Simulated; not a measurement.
# TeO₃: density of states by element and shell

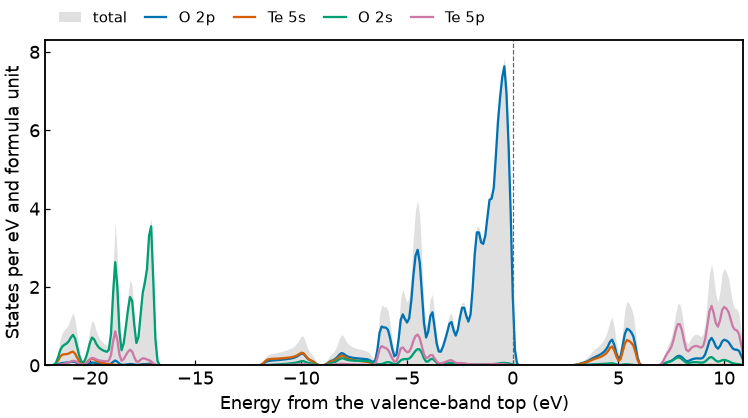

TeO₃ (space group C2/m, No. 12), with a = 5.169 Å, b = 8.948 Å, c = 5.074 Å and β = 108.8°. Computed with r²SCAN (a plane-wave cutoff of 500 eV and 6 × 6 × 6 k-points); the density of states was taken on 10 × 10 × 8 k-points. The curves are smoothed (Gaussian, σ = 0.1 eV). Zero is the top of the valence band.

At the top of the valence band, within 1 eV of its edge, the states are nearly all O 2p (97 %). Above the gap of 2.9 eV, the first 1.5 eV of empty states are a mix of O 2p (50 %) and Te 5s (39 %). The tallest filled peak in the plot stands near −0.4 eV and is nearly all O 2p (97 %). The filled states in the plot form three groups, at least 0.7 eV from each other: 17 electrons per formula unit between −8.7 and 0.0 eV (O 2p leads), 1 electron per formula unit between −11.8 and −9.4 eV (Te 5s and O 2p lead) and 6 electrons per formula unit between −21.5 and −17.0 eV (O 2s leads).

r²SCAN as a rule gives too small a gap. The run has no spin–orbit coupling, which matters for Te. Whether TeO₃ takes this structure at room conditions isn't tested here.

The run (SCF, fields at the nuclei and DOS, r2SCAN, TeO3, 8 atoms, k-mesh 6×6×6, cutoff 500 eV, dense mesh 10×10×8) took 35 s on 4 threads of Arm Neoverse V1, shared host.
